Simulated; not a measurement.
# K: vibrational heat capacity

K (space group Im3̄m, No. 229); a = 5.213 Å. The phonons behind the curve were computed with PBEsol by density-functional perturbation theory on 4 × 4 × 4 wavevectors (a plane-wave cutoff of 420 eV and 16 × 16 × 16 k-points), at the computed lattice constants.

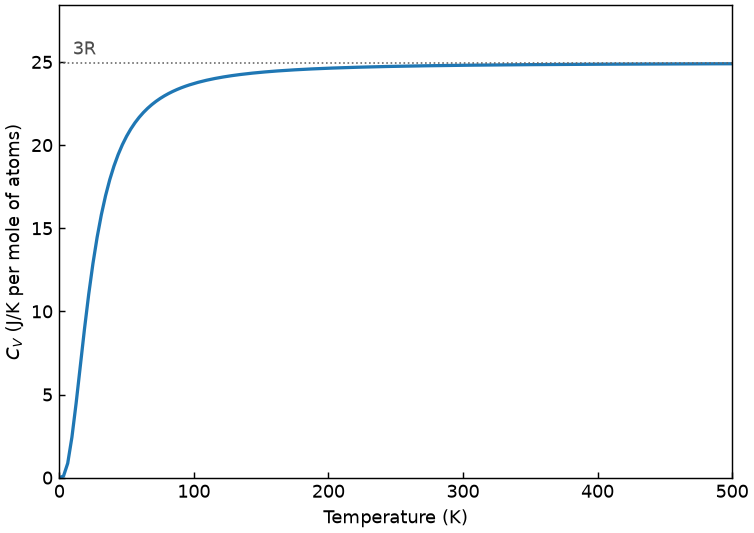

At 300 K the heat capacity is 24.8 J/K per mole of atoms, 99 % of the classical 3R = 24.9. Half of 3R is reached at 24 K and 90 % at 69 K. The highest phonon frequency is 79 cm⁻¹, which corresponds to 114 K: far below that temperature the stiffest modes are hardly excited. All of this is harmonic, at constant volume.

Run time: 2.6 min on 4 threads of Arm Neoverse V2, shared host (DFPT phonons, PBEsol, K, 1 atom, k-mesh 16×16×16, cutoff 420 eV, q-mesh 4×4×4).
